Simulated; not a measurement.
# Atomic motion in the optical modes of BaF₂

Frankdicksonite (BaF₂), cubic, space group Fm3̄m (No. 225); a = 6.206 Å. The arrows show how the atoms move in two of the vibrations at the zone centre; half a period later all arrows turn round. Modes computed with PBE+D3(BJ) by linear response (a plane-wave cutoff of 420 eV and 6 × 6 × 6 k-points), at the computed lattice constants.

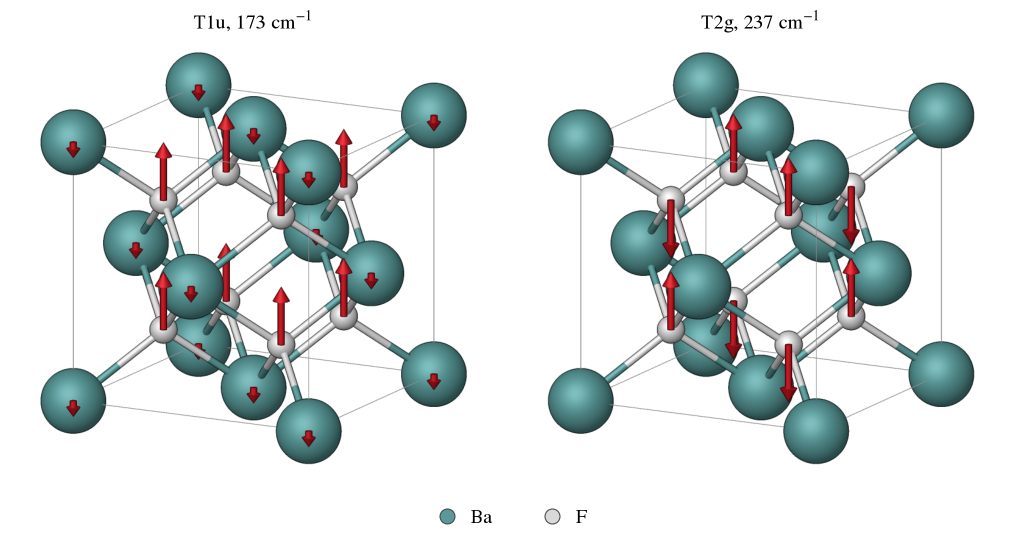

- The T1u mode at 173 cm⁻¹ is threefold, so the motion can also point elsewhere; in it F has 78 % of the kinetic energy.
- The T2g mode at 237 cm⁻¹ is threefold, so the motion can also point elsewhere; in it only F atoms move. It absorbs no infrared light.
- For polar vibrations these are the transverse frequencies; the longitudinal partner, which the crystal's own electric field lifts, lies higher.

The run (DFPT phonons, PBE+D3(BJ), BaF2, 3 atoms, k-mesh 6×6×6, cutoff 420 eV) took 10 s on 4 threads of Arm Neoverse N1, shared host.
